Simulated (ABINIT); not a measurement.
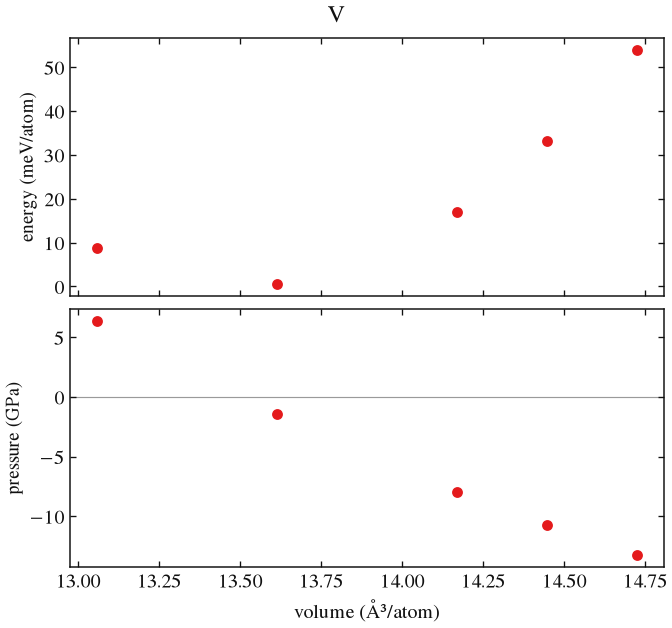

The figure shows the energy and pressure against volume for V, space group Im-3m (No. 229).

The given structure:
```yaml
crystal:
  lattice:
    - [-1.51435, 1.51435, 1.51435]
    - [1.51435, -1.51435, 1.51435]
    - [1.51435, 1.51435, -1.51435]
  atoms:
    - { symbol: V, position: [0.00000, 0.00000, 0.00000] }
```

Computed with ABINIT 10.8.3: plane-wave DFT, collinear spins; energies at scaled volumes of the given cell, shape and fractions fixed, counted from the fit's minimum, third-order Birch-Murnaghan fit. Level: PBE, collinear spin.

k mesh 12×12×12; occupations Fermi–Dirac; smearing width 0.05 eV; potentials JTH PAW PBE v2.0; wave cutoff 408.2 eV; program settings ecut fine grid 816.342 eV.

The points at volume 13.34 Å³/atom and 13.89 Å³/atom are left out of the plot. What values does the calculation give there?

```csv
volume (Å³/atom),energy (meV/atom),pressure (GPa)
13.34,1.23,2.28
13.89,5.94,-4.87
```

Limits of the calculation: pressures at fixed basis lie under the slope of the energies.

The PBE equation of state behind this took 82 s (wall time) on one thread of Arm Neoverse V1. Command: `abinit run.abi > log 2>&1`. The host was shared with other jobs.
